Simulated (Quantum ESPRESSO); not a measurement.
# ZrO2 (Cubic zirconia): pressure against volume, fitted and tested on a withheld row

The database entry behind the starting cell differs from later determinations by our own check (about 0.5 % short), so it need not match the best structure at ambient conditions.

System: ZrO2 (Cubic zirconia), 1 Zr and 2 O in the cell, space group Fm-3m. From the study “ZrO2 (Cubic zirconia): a mode Grüneisen parameter, worked out”.

Method: DFT LDA, scalar-relativistic, plane waves, JTH PAW pseudopotentials (Quantum ESPRESSO 7.5). Settings shared by all rows: cutoff 60 Ry, 8×8×8 k-mesh, fixed occupations, SCF threshold 1.00e-12 Ry.

Each row is one run; the cell is scaled evenly and the fractional positions agree within 0.0002.

Computed values, one withheld (times on 4 MPI ranks of Arm Neoverse V2, shared host):

| volume (Å³/atom) | pressure (GPa) | time |
| --- | --- | --- |
| 9.9299 | 18.58 | 7.7 s |
| 10.247 | 8.32 | 8.5 s |
| 10.564 | ? | 7.8 s |
| 10.881 | -7.97 | 9.8 s |
| 11.198 | -14.40 | 7.5 s |

Q: Choose a law, fit it, and give the withheld pressure (volume = 10.564 Å³/atom).

**Law.** The bulk modulus is B = −dP/d ln V, and it changes with volume, so the pressure is fitted as a parabola in u = ln(V/10.564). In symbols, P = c0 + c1 u + c2 u², with pressure in GPa.

**Fit.** Least squares on 4 rows gives c0 = -0.46266, c1 = -272.045 and c2 = 570.381.

| volume (Å³/atom) | u | computed | fit | computed − fit |
| --- | --- | --- | --- | --- |
| 9.9299 | -0.061902 | 18.58 | 18.563 | 0.017 |
| 10.247 | -0.030467 | 8.32 | 8.355 | -0.035 |
| 10.881 | 0.029566 | -7.97 | -8.007 | 0.037 |
| 11.198 | 0.058283 | -14.40 | -14.381 | -0.019 |

At V = 10.564, where u = 0, the slope gives B = −dP/d ln V = 272 GPa. The fit crosses zero pressure at u = -0.00169, V = 10.55 Å³/atom.

**Prediction.** At volume = 10.564 Å³/atom, u = 0, so the law predicts -0.463 GPa. The computed value is -0.46 GPa, within one unit of its last digit of the prediction. The row lies between fitted rows, so this is an interpolation.

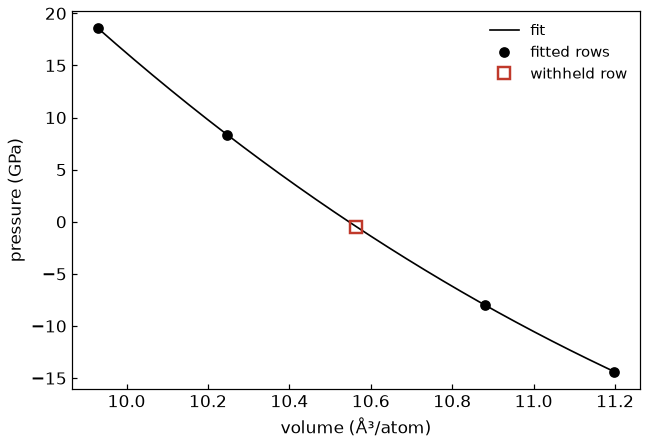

The rows, the fitted law and the withheld row.

[Hosts, paths, dates, database ids (printed as entryN), source tags and the programs' standing remarks are cut or masked in the printed files.]
